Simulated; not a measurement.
# Hf16O32F (charge −1): single-point calculation (part 1 of 2)

The run: single-point calculation of Hf16O32F (defect cell, 49 atoms in the cell, total charge −1). Method and program: DFT PBE, scalar-relativistic, plane waves, PAW, spin-polarised.

The structure derives from a Materials Project entry.

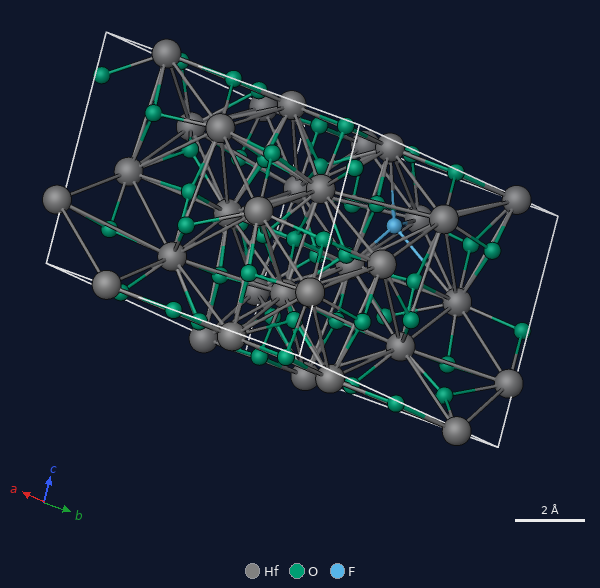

**Figure 1.** The structure as given in the input (ball-and-stick view of the cell of the calculation, seen at an oblique angle). An atom can appear more than once, as a periodic image.

The input:
```yaml
crystal:
  lattice:
    - [-5.080319, 5.164867, 4.890884]
    - [5.080319, -5.164867, 4.890884]
    - [5.080319, 5.164867, -4.890884]
  atoms:
    - { symbol: Hf, position: [0.0147775147, -0.0092383074, 0.2659952604] }
    - { symbol: Hf, position: [0.5033137469, 0.4896837394, 0.2620804326] }
    - { symbol: Hf, position: [0.5138527838, 0.0033989801, 0.7850697327] }
    - { symbol: Hf, position: [4.43837e-05, 0.5017610292, 0.7861018469] }
    - { symbol: Hf, position: [0.7594380269, 0.0185382767, 0.4988307802] }
    - { symbol: Hf, position: [0.2673989858, 0.5096070689, 0.4881215098] }
    - { symbol: Hf, position: [0.2289009644, 0.0191521453, 0.9876191055] }
    - { symbol: Hf, position: [0.7390679945, 0.5281932492, 0.9994827392] }
    - { symbol: Hf, position: [0.7307208475, 0.2316510335, 0.2284965033] }
    - { symbol: Hf, position: [0.2309105472, 0.7390752612, 0.2402296398] }
    - { symbol: Hf, position: [0.2263423262, 0.2175992767, 0.7130399886] }
    - { symbol: Hf, position: [0.7458615913, 0.71704549, 0.7098242426] }
    - { symbol: Hf, position: [0.0251576742, 0.2579208232, 0.0006865449] }
    - { symbol: Hf, position: [0.5192426545, 0.7462256225, -0.0098837281], spin: 0.5 }
    - { symbol: Hf, position: [0.5327341171, 0.2346830362, 0.4948234665] }
    - { symbol: Hf, position: [0.0328102213, 0.7433885203, 0.5112096406] }
    - { symbol: O, position: [0.9639918912, 0.4740778297, 0.0023439993] }
    - { symbol: O, position: [0.4547373819, 0.9553293, -0.0082085187] }
    - { symbol: O, position: [0.4746596854, 0.4525213638, 0.4940739115] }
    - { symbol: O, position: [0.9669905769, 0.9522191956, 0.4973406441] }
    - { symbol: O, position: [0.2870251876, 0.2839863224, -0.0081996421] }
    - { symbol: O, position: [0.7928235523, 0.7857202719, -0.0081297381] }
    - { symbol: O, position: [0.8006578347, 0.2907514528, 0.5055482276] }
    - { symbol: O, position: [0.2921999785, 0.7789041587, 0.5135794623] }
    - { symbol: O, position: [0.7566991149, 0.0006329317, 0.2446658523] }
    - { symbol: O, position: [0.2642618333, 0.5112441707, 0.2474099489] }
    - { symbol: O, position: [0.2651595454, 0.0080482793, 0.7489381926] }
    - { symbol: O, position: [0.7408094089, 0.4843334469, 0.7474461832] }
    - { symbol: O, position: [0.4865337607, 0.2263043264, 0.2415156381] }
    - { symbol: O, position: [0.9812813163, 0.7247321285, 0.2556992784] }
    - { symbol: O, position: [1.0131850431, 0.2570563688, 0.7475518609] }
    - { symbol: O, position: [0.5257103811, 0.7565966137, 0.7467091828], spin: 0.5 }
    - { symbol: O, position: [0.2905196314, 0.0923437598, 0.4909613741] }
    - { symbol: O, position: [0.7668223226, 0.5682482014, 0.4435014793] }
    - { symbol: O, position: [0.7864280491, 0.1245601141, 1.0091833635] }
    - { symbol: O, position: [0.2767068228, 0.6353706448, 1.0124820856], spin: 0.5 }
    - { symbol: O, position: [0.9922342715, 0.4625744808, 0.3530758497] }
    - { symbol: O, position: [0.490109406, 0.9600503015, 0.3405046119] }
    - { symbol: O, position: [0.4606857166, 0.4640662063, 0.819008064] }
    - { symbol: O, position: [0.9545438214, 0.9873428034, 0.8264876985] }
    - { symbol: O, position: [0.6171233845, 0.2980674675, 0.0195972283] }
    - { symbol: O, position: [0.1471430872, 0.876123413, 0.1162304352] }
    - { symbol: O, position: [0.1200999986, 0.2646317043, 0.4884986813] }
    - { symbol: O, position: [0.6236390667, 0.7726611274, 0.4957450933] }
    - { symbol: O, position: [0.1349068272, 0.1723295981, 0.1807912332] }
    - { symbol: O, position: [0.6249658576, 0.6465347662, 0.1622194093] }
    - { symbol: O, position: [0.6575474553, 0.1380543834, 0.6827613128] }
    - { symbol: O, position: [0.028789888, 0.7350706584, 0.759452546], spin: 0.5 }
    - { symbol: F, position: [0.2134068326, 0.5895685462, 0.7092467572], spin: 0.5 }
magnetization:
  spin_polarized: true
total_charge: -1
basis:
  ecutwfc: 420
  fft_grid_basis: typed
kpoints:
  mp_grid: { grid: [2, 2, 2] }
hamiltonian:
  xc: pbe
  pseudopotentials: { kind: paw }
scf:
  occupations: { method: gaussian, width: 0.05 }
output:
  forces: true
  stress: false
  eigenvalues: true
  bader: true
  write_density: true
  volumetric_format: npy
  populations: true
```

Run on 4 threads of Arm Neoverse V1, 24 GiB of memory available, shared host.

Run as:
```bash
dft run input.yaml --threads 4 --pin off --max-ram 10240MiB --backend cpu --events-out ev --progress --plain --runs-dir out
```

The program's output:
```
Engine: dft, aarch64-unknown-linux-gnu
Pseudopotentials: kind: paw
Pseudopotential: Hf, paw, valence charge 26, recommended cutoff 420 eV (normal), Hf.paw
Pseudopotential: O, paw, valence charge 6, recommended cutoff 420 eV (normal), O.paw
Pseudopotential: F, paw, valence charge 7, recommended cutoff 420 eV (normal), F.paw
Functional definition: PBE
  parameter kappa = 0.804
  parameter beta = 0.06672455060314922
  exchange = pbe_x(kappa = kappa, mu = beta*pi^2/3)
  correlation = pbe_c(beta = beta)
Crystal: 49 atoms, lattice volume = 513.331 Å³
Basis set: ecut = 420 eV, 10089 PW (Γ), exchange–correlation on 120×120×120 points (8 copies of the dense FFT grid, shifted against one another)
Bands: 372, of which v1, the nominal top of the filled ones, is band 308 counted from 1 (307 counted from 0)
Symmetry: 1 space group operations
Space group: P1 (ITA 1), of the structure as read, at distance tolerance 8.0e-5 Å
Magnetic group: BNS 1.1 (UNI 1), of the structure as read, at distance tolerance 8.0e-5 Å
k-points: 8
Non-local potential: Hf, projectors of the file, l = 0: 3, l = 1: 2, l = 2: 2, l = 3: 3
Non-local potential: O, projectors of the file, l = 0: 2, l = 1: 2, l = 2: 1
Non-local potential: F, projectors of the file, l = 0: 2, l = 1: 2, l = 2: 1
PAW form: soft (Blöchl's): semilocal exchange-correlation on the pseudo side does not see the compensation charge
PAW one-centre angular grid: Hf, 590 points (default); XC on 64 Gauss nodes
PAW one-centre angular grid: O, 110 points (default); XC on 64 Gauss nodes
PAW one-centre angular grid: F, 110 points (default); XC on 64 Gauss nodes
Initial density: superposition of atomic densities (chi_scale 0.1, normalization cell, long waves kept (reshape's long-wave potential 0.26 eV rms))
Starting moments: Σ|m| = 2.5 μB on 5 of 49 sites
Initial wavefunctions: pseudopotential atomic-orbital guess
Functional: x = pbe(κ = 0.804, μ = 0.2195149727645171), c = pbe(β = 0.06672455060314922)
SCF iter   1: F=—  HF=-270582.944956 eV  |F-HF|=—  |Δ(HF+E_count)|=         —  Δρ=6.74e-2 (↑6.74e-2 ↓5.58e-2)  dr2=8.41e1  dr2_m=7.22e-1  M=0.000 μB ∫|m|=0.507 μB  β_m=0.30  ethr=3.10e-3  ⟨swp⟩=5.0  Hψ=17611  notcnv=0  defer=426
Mixer restart at iter 1: flushing history
preconditioner: auto → Resta (q_TF=auto, 2.812 Å⁻¹)  ε∞=5.4  [insulator: Δε(μ)=1.155 eV  Ē_g=18.945 eV  σ=0.050 eV  W_gap=1.00  n_scr=192 (ndim 8)  ℏωp=39.6 eV  f_vac=0.000  D(μ)=0.00/eV (n_scr^D=0)  ε∞_Penn≈5.4]
spin=Collinear: Resta preconditioning applied to the charge; magnetization (m = ρ↑ − ρ↓) channel mixes plain (no charge-response kernel on spin).
SCF iter   2: F=—  HF=-270571.052065 eV  |F-HF|=—  |Δ(HF+E_count)|=    1.19e1  Δρ=3.31e-2 (↑3.31e-2 ↓2.90e-2)  dr2=2.22e1  dr2_m=4.53e-1  M=0.000 μB ∫|m|=0.273 μB  β_m=0.41  ethr=3.10e-3  ⟨swp⟩=3.5  Hψ=10969  notcnv=0  defer=932
SCF iter   3: F=—  HF=-270569.996206 eV  |F-HF|=—  |Δ(HF+E_count)|=    1.06e0  Δρ=1.68e-2 (↑1.48e-2 ↓1.68e-2)  dr2=5.01e0  dr2_m=1.06e-1  M=0.000 μB ∫|m|=0.156 μB  β_m=0.61  ethr=3.10e-3  ⟨swp⟩=2.4  Hψ=9504  notcnv=0  defer=922
SCF iter   4: F=—  HF=-270572.299240 eV  |F-HF|=—  |Δ(HF+E_count)|=    2.30e0  Δρ=4.68e-3 (↑4.68e-3 ↓4.48e-3)  dr2=3.04e-1  dr2_m=2.94e-4  M=0.000 μB ∫|m|=0.024 μB  β_m=0.69  ethr=8.13e-4  ⟨swp⟩=3.3  Hψ=11996  notcnv=0  defer=916
SCF iter   5: F=—  HF=-270572.401022 eV  |F-HF|=—  |Δ(HF+E_count)|=   1.02e-1  Δρ=1.86e-3 (↑1.86e-3 ↓1.83e-3)  dr2=6.24e-2  dr2_m=3.17e-5  M=0.000 μB ∫|m|=0.009 μB  β_m=0.76  ethr=4.94e-5  ⟨swp⟩=2.0  Hψ=11348  notcnv=0  defer=916
SCF iter   6: F=—  HF=-270572.417601 eV  |F-HF|=—  |Δ(HF+E_count)|=   1.66e-2  Δρ=7.08e-4 (↑6.93e-4 ↓7.08e-4)  dr2=8.35e-3  dr2_m=2.85e-6  M=0.000 μB ∫|m|=0.001 μB  β_m=0.64  ethr=1.01e-5  ⟨swp⟩=2.9  Hψ=11692  notcnv=0  defer=916
SCF iter   7: F=—  HF=-270572.409351 eV  |F-HF|=—  |Δ(HF+E_count)|=   8.25e-3  Δρ=3.03e-4 (↑2.96e-4 ↓3.03e-4)  dr2=1.65e-3  dr2_m=2.05e-6  M=0.000 μB ∫|m|=0.001 μB  β_m=0.80  ethr=1.36e-6  ⟨swp⟩=3.0  Hψ=11513  notcnv=0  defer=916
SCF iter   8: F=—  HF=-270572.411801 eV  |F-HF|=—  |Δ(HF+E_count)|=   2.45e-3  Δρ=1.62e-4 (↑1.57e-4 ↓1.62e-4)  dr2=4.56e-4  dr2_m=7.37e-7  M=0.000 μB ∫|m|=0.001 μB  β_m=0.82  ethr=2.69e-7  ⟨swp⟩=2.0  Hψ=10880  notcnv=0  defer=916
SCF iter   9: F=—  HF=-270572.411984 eV  |F-HF|=—  |Δ(HF+E_count)|=   1.84e-4  Δρ=8.66e-5 (↑8.52e-5 ↓8.66e-5)  dr2=1.13e-4  dr2_m=2.37e-7  M=0.000 μB ∫|m|=0.000 μB  β_m=0.73  ethr=7.40e-8  ⟨swp⟩=2.0  Hψ=10816  notcnv=0  defer=916
SCF iter  10: F=—  HF=-270572.411963 eV  |F-HF|=—  |Δ(HF+E_count)|=   2.11e-5  Δρ=2.08e-5 (↑2.08e-5 ↓2.00e-5)  dr2=8.61e-6  dr2_m=6.33e-8  M=0.000 μB ∫|m|=0.000 μB  β_m=0.85  ethr=1.83e-8  ⟨swp⟩=2.0  Hψ=9856  notcnv=0  defer=916
SCF iter  11: F=—  HF=-270572.411977 eV  |F-HF|=—  |Δ(HF+E_count)|=   1.34e-5  Δρ=1.45e-5 (↑1.45e-5 ↓1.43e-5)  dr2=3.41e-6  dr2_m=3.27e-9  M=0.000 μB ∫|m|=0.000 μB  β_m=0.75  ethr=1.40e-9  ⟨swp⟩=2.0  Hψ=10880  notcnv=0  defer=916
SCF iter  12: F=—  HF=-270572.411976 eV  |F-HF|=—  |Δ(HF+E_count)|=   5.22e-7  Δρ=5.24e-6 (↑5.24e-6 ↓5.21e-6)  dr2=4.65e-7  dr2_m=4.50e-10  M=0.000 μB ∫|m|=0.000 μB  β_m=0.74  ethr=5.53e-10  ⟨swp⟩=2.0  Hψ=10048  notcnv=0  defer=916
SCF iter  13: F=—  HF=-270572.411976 eV  |F-HF|=—  |Δ(HF+E_count)|=   1.79e-7  Δρ=2.34e-6 (↑2.31e-6 ↓2.34e-6)  dr2=9.38e-8  dr2_m=1.73e-11  M=0.000 μB ∫|m|=0.000 μB  β_m=0.69  ethr=7.54e-11  ⟨swp⟩=2.0  Hψ=9856  notcnv=0  defer=916
SCF iter  14: F=-270572.411976 eV  HF=-270572.411976 eV  |F-HF|=4.42e-9  |Δ(HF+E_count)|=   5.41e-9  Δρ=1.10e-6 (↑1.10e-6 ↓1.08e-6)  dr2=2.48e-8  dr2_m=2.32e-12  M=0.000 μB ∫|m|=0.000 μB  ethr=1.52e-11  ⟨swp⟩=10.9  Hψ=29355  notcnv=0
SCF 1 converged in 14 iterations: F = -270572.411976 eV  dr2 = 2.48e-8
  greatest PAW one-centre occupation: 0.999 electrons in one spin orbital (limit 2), on the Hf atom at site 3 (counted from 0), in its partial waves of l = 0
```

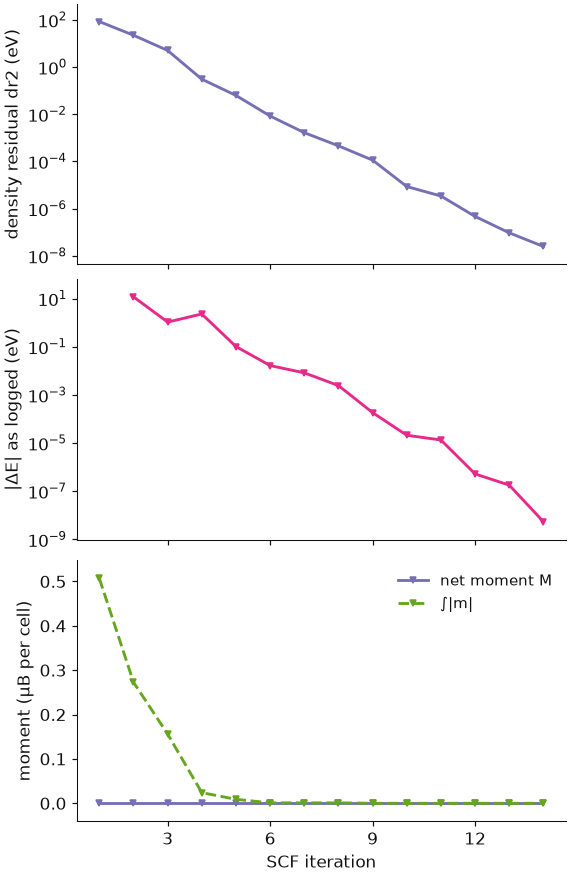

**Figure 2.** Convergence of the self-consistent field: density residual dr2, size of the energy change and magnetic moment against the SCF iteration. The residual falls at every step. The net moment stays at 0.0 μB per cell, and ∫|m| falls to zero.

```
WARN: the starting moments were not kept: the SCF closed with an absolute magnetisation of 2.2e-6 μB, where they sum to 2.5 μB in size (5 sites). That is at most 0.1 of that sum. Measured as dr2_m measures the in/out step, that magnetisation stands 3.3e-13 eV from none, at or under the dr2_threshold of 1.0e-7 eV: it is no larger than a step whose dr2_m would equal this threshold. The system may hold no moment; this SCF shows only that its start led to no more than that. To try another start: raise the starting moments (crystal.atoms[].spin, magnetization.per_species, magnetization.initial_magnetization, or on a non-collinear deck that types none of these the spinor_matrix: blocks that start its atoms; where the total moment is fixed, keep their sum and leave initial_magnetization as it is; typed ones take the place of any that the run laid by itself, positive ones on a crystal's lanthanoids without a Hubbard term where scf.initial_density.shell_occupations: [] is typed) or, if the notice of its spin-set hold's release reads "site moments contracting" or "site moments show no strong build", lengthen the hold (scf.mixing.spin_hold: { on: { confirm: 4 } }). Each may lead to a state that holds a moment. A second SCF, from the converged charge density, with the starting moments and any scf.initial_density.shell_occupations laid on it anew, would have followed, and was not run: the deck does not ask for one (magnetization.retry_lost_moments is false, the default). To let it run, set magnetization.retry_lost_moments: true and run the deck again, where that key's refused combinations let it; where memory then withholds it, that run's warning says so.
SCF converged after 14 iterations
Magnetization: 0.0000 μB (308.0000 up, 308.0000 down)
Absolute magnetization: 0.0000 μB (∫|ρ↑−ρ↓|, with the PAW one-centre terms)
Spin contamination: 0.0000 ħ² per cell (⟨S²⟩ above its minimum at these occupations)
Per-site moments (μB) at R_I (Å): [(-2.9998721017575476e-9, 0.8422452339100597), (-5.052030072863824e-9, 0.8269565147454097), (1.1054599483810305e-9, 0.8268737273918663), (1.846895386910638e-8, 0.8490741176694466), (-2.2634695075277453e-9, 0.8316215260717905), (3.9429164336118125e-9, 0.842326180451596), (3.9012739430574054e-9, 0.8318099887266015), (-7.3089855976366216e-9, 0.8201171358638972), (-3.796996852502687e-9, 0.8359845519564051), (7.104498573617835e-9, 0.8315112418111447), (-5.440688181776841e-9, 0.8204381125810191), (4.344086700887625e-9, 0.8292478459732799), (5.959999274713678e-10, 0.8301199836812455), (2.608205489163913e-8, 0.8562416889387885), (8.698128449476548e-10, 0.8241475930910956), (7.467876291005456e-9, 0.8270617547874484), (-1.7934515019449953e-8, 0.8583457425888193), (3.521115999568349e-8, 0.8669514292754359), (-1.0746970122307237e-8, 0.842326180451596), (-7.551337018980502e-9, 0.867563633736011), (-2.3484544410764437e-9, 0.8648256413389438), (3.373471118678568e-8, 0.877574108688004), (-1.377884145888558e-8, 0.8785256048041568), (-9.971805211507982e-9, 0.8844581628995228), (2.8951499130833013e-8, 0.8902705182440479), (-1.0475479761513346e-8, 0.8665545106950442), (-1.1851669322384419e-8, 0.8595536549089455), (-1.5935074045515064e-8, 0.8680490495229665), (-7.50422875594819e-9, 0.8656709064756867), (-6.465762456898107e-9, 0.8573034340529799), (-1.2022438092025578e-8, 0.8685783958408938), (-9.143849347719104e-8, 0.874656696575051), (-5.781038328601672e-10, 0.8241475930910956), (-4.5901404314162015e-9, 0.8270617547874484), (2.887625128951735e-10, 0.8301199836812455), (-1.998974044168811e-7, 0.8562416889387885), (-7.432350642462225e-9, 0.8359845519564051), (-5.650539691374251e-9, 0.8315112418111447), (5.129687006477484e-8, 0.8204381125810191), (-2.7879625069038896e-9, 0.8292478459732799), (8.244236824456695e-10, 0.8201171358638972), (-2.1344157635080385e-9, 0.8318099887266015), (-4.048801788992359e-9, 0.8442459839301388), (4.507708325667615e-9, 0.8316215260717905), (-5.104491053320218e-9, 0.8422452339100597), (4.140393096954662e-8, 0.8269565147454097), (-5.5441346110964184e-9, 0.8268737273918663), (-1.6537380693282007e-7, 0.8490741176694466), (7.175702925084926e-8, 0.8621007305117236)]
Free energy (F): -270572.411976 eV
Harris-Foulkes:  -270572.411976 eV  (|F-HF|=4.42e-9)
Internal energy: -270572.411976 eV  (E = F + TS)
E sigma→0 (E₀):  -270572.411976 eV
Fermi energy:    18.079240 eV
--- Per-component energies (eV) ---
  E_band       = 1156.425125
  E_kinetic    = 12635.440256
  E_local      = -91447.363274  (includes V_loc(G=0)·N_el)
  E_nonlocal   = -18268.510523
  E_hartree    = 42042.173566
  E_xc         = -7271.229686
  E_vxc        = -7415.467182  (∫ρ·V_xc dr)
  E_paw        = -116108.663763  (= ΣΔE_a)
  E_vpaw       = 21567.894195  (= ΣTr[D̂ρ^β])
  E_aug_tail   = 0.081666  (compensation charges beyond the density's cutoff)
  E_ewald      = -92154.340219
  E_smearing   = -0.000000  (= −TS)
  E_closure    = -0.000000  (closes the sum)
  E_deformation_potential = -25.353067  (in the stress; not in F)
  Σ components = -270572.411976   (vs F -270572.411976, Δ=0.00e0)
--- Forces (eV/Å), atoms counted from 1 ---
  atom   1  Hf     0.44884188     0.04735258     0.58623498
  atom   2  Hf     0.11962071    -0.00887622     0.17015846
  atom   3  Hf    -0.02741564     0.17063862     0.48944741
  atom   4  Hf    -0.11612758     0.22035857    -0.14242979
  atom   5  Hf    -0.01818755    -0.13671459    -0.27076141
  atom   6  Hf    -0.44757233     0.16909780    -0.58403424
  atom   7  Hf     0.40247083     0.02042342    -0.15804948
  atom   8  Hf     0.06798011    -0.01051069    -0.29652393
  atom   9  Hf    -0.23417638     0.03826367     0.08236466
  atom  10  Hf     0.09191199     0.13125152     0.46670877
  atom  11  Hf    -0.16778746    -0.50897145     0.40664710
  atom  12  Hf     0.11312729    -0.33345293     0.14726142
  atom  13  Hf     0.04108843     0.16385410    -0.44944282
  atom  14  Hf     0.07986384     0.17915906    -0.04967464
  atom  15  Hf    -0.14745917    -0.01173102    -0.55905114
  atom  16  Hf    -0.05259186    -0.18131357    -0.03840811
  atom  17  O      0.03202097    -0.04313529     0.05130627
  atom  18  O     -0.00990011    -0.05434521    -0.02200502
  atom  19  O      0.03216974     0.06820936     0.10752465
  atom  20  O     -0.07682227     0.10573586    -0.07520639
  atom  21  O     -0.00843643     0.01243618     0.00404445
  atom  22  O     -0.08350988    -0.04357058    -0.06126842
  atom  23  O      0.09681410     0.00177313     0.05472571
  atom  24  O      0.04313127    -0.01696474    -0.08722628
  atom  25  O     -0.00940632    -0.05868270    -0.02112032
  atom  26  O      0.03721450    -0.08211003     0.07305594
  atom  27  O     -0.02547925     0.04290702    -0.09651940
  atom  28  O      0.01540785     0.04740946     0.07126630
  atom  29  O     -0.04235735    -0.02284874     0.03605399
  atom  30  O     -0.00002943     0.01847128    -0.07165485
  atom  31  O      0.10693453     0.03341116    -0.02973745
  atom  32  O      0.05311826     0.02524900    -0.07506151
  atom  33  O     -0.19225985     0.25982781     0.08986520
  atom  34  O     -0.07065428     0.08339044     0.09102104
  atom  35  O     -0.05136522    -0.00747080     0.04177520
  atom  36  O     -0.13247655    -0.10932630    -0.01573173
  atom  37  O      0.13171911    -0.09465045     0.08574355
  atom  38  O     -0.09812880    -0.14865357    -0.07143840
  atom  39  O     -0.03259341     0.00872097     0.00009264
  atom  40  O     -0.23460471    -0.02325293    -0.03165614
  atom  41  O      0.12154429    -0.12103063     0.08271318
  atom  42  O     -0.13049452    -0.03436100    -0.01960481
  atom  43  O      0.24159218     0.02092336     0.06358976
  atom  44  O      0.04705475     0.05281771     0.00886904
  atom  45  O     -0.11935476    -0.02370591     0.08034690
  atom  46  O     -0.00869529     0.07412132    -0.04965718
  atom  47  O      0.18488762     0.09514953    -0.08277274
  atom  48  O     -0.08364028     0.02683585     0.05334642
  atom  49  F      0.11302103    -0.04215417     0.01489763
  max |Σ_I F_I| component: 4.48e-5 eV/Å
```

Cost: the run behind this (49 atoms in its input) took 5.1 min of wall time on 4 threads of Arm Neoverse V1. The machine was shared, so the time is rough. The program was a development build.
